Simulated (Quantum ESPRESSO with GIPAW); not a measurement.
# Parts of the ¹⁹F shielding in KNbF₆

KNbF₆ (space group P4₂/mcm, No. 132). The magnetic shielding tensors come from a GIPAW calculation (PBEsol, Quantum ESPRESSO), after the atoms had been relaxed in the given cell. The method adds up four parts: the currents of the core electrons, of the valence electrons as smooth waves, and two corrections for what these waves miss close to the nucleus, one diamagnetic and one paramagnetic.

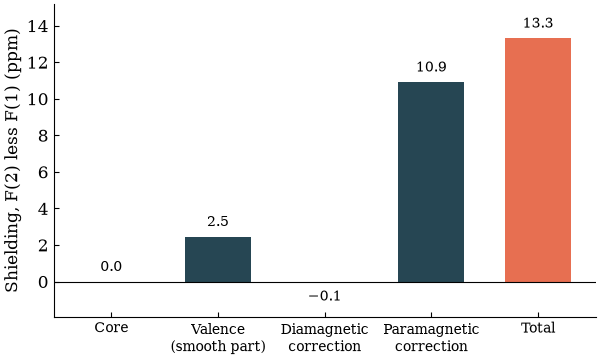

| site | neighbours | core | valence | diamagnetic corr. | paramagnetic corr. | shielding (ppm) |
| --- | --- | --- | --- | --- | --- | --- |
| F(1) | one Nb and one K at 1.90 to 2.60 Å | 305.8 | 35.7 | 42.9 | −384.5 | 0.0 |
| F(2) | one Nb and two K at 1.91 to 3.01 Å | 305.8 | 38.2 | 42.9 | −373.6 | 13.3 |

F(2) is shielded by 13.3 ppm more than F(1). Most of this, 10.9 ppm, comes from the paramagnetic correction. The core part is that of the free atom and so the same on both. Paramagnetic currents need empty states that the field can mix in, so they answer to bonding far more than diamagnetic ones do. The run says nothing on whether this crystal structure is the stable one.

Measured cost of this study's runs, whether or not they are used above (PBEsol, KNbF6, 16 atoms, k-mesh 3×3×2, cutoff 55 Ry), all on 4 MPI ranks of Intel Xeon Platinum 8488C (Sapphire Rapids), shared host:

| program | run | wall time |
| --- | --- | --- |
| Quantum ESPRESSO's pw.x | SCF | 53 s |
| Quantum ESPRESSO's gipaw.x | NMR shieldings | 4.8 min |

Each time is that of one step. Some steps read the files of earlier runs, which need not all be listed here.

[This study's Quantum ESPRESSO runs used a patched development version (8.0dev).]
